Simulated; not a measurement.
# AlN: filled and empty states in two spectra

AlN in the hexagonal space group P6₃mc, with a = 3.113 Å and c = 4.981 Å. Computed with PBE (a plane-wave cutoff of 420 eV and 12 × 12 × 6 k-points); the density of states was taken on 18 × 18 × 10 k-points. Each shell's density of states is weighted with its atomic cross section and its angular factor (unpolarised light, analyser at 90°) and broadened (Gaussian of 0.45 eV, Lorentzian of 0.1 eV growing by 0.05 eV per eV of depth). The inverse spectrum is the broadened density of empty states without matrix elements.

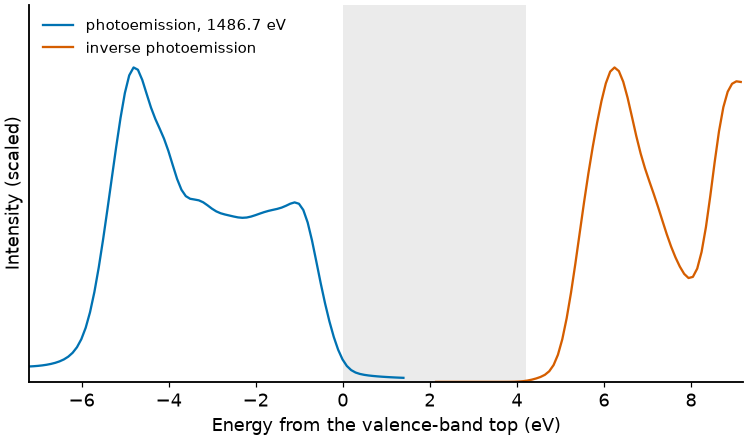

The levels leave a gap of 4.2 eV (shaded). Read at a tenth of each curve's maximum in the plot, the two spectra stand 5.1 eV apart: the photoemission edge lies 0.1 eV below the highest filled state and the inverse spectrum sets in 0.8 eV above the lowest empty state, since few states lie there. By the density of states the highest filled states are nearly all N 2p (91 %). Weighted with their cross sections, the filled states in the plot are a mix of Al 3s (40 %), N 2p (29 %) and N 2s (23 %).

PBE as a rule gives too small a gap.

Cost of the run (SCF, bands and DOS, PBE, AlN, 4 atoms, k-mesh 12×12×6, cutoff 420 eV, dense mesh 18×18×10): 8.7 s of wall time on 2 threads of Arm Neoverse V2, shared host.
